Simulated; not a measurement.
# Ga interstitial in GaBO₃: how the atoms around it move

A Ga interstitial in GaBO₃, a crystal with space group R3̄c: charge state +3, in a supercell of 81 atoms. The atoms were relaxed with PBEsol.

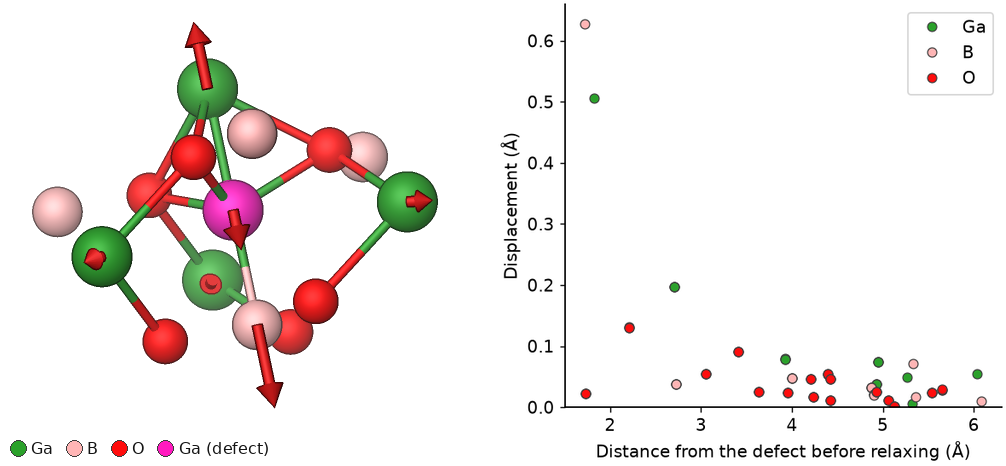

Left: the surroundings of the defect before relaxing, with arrows 2 times as long as the displacements. Right: how far each other atom moves.

The nearest neighbours of the Ga atom are one B, three O and one Ga. Their distance from it grows from 1.75 to 2.05 Å on average. Three O from farther out come as near as that, 2.06 Å away. Ga itself leaves the site's centre by 0.30 Å. The largest displacement of another atom is 0.63 Å; beyond 4.6 Å, half the shortest distance between a defect and its periodic image, no atom moves by more than 0.08 Å.

The run (relaxation of atoms, PBEsol, Ga17B16O48, 81 atoms, charge +3, k-mesh 1×1×1, cutoff 420 eV) took 1.9 min on 4 threads of Arm Neoverse V1, shared host.
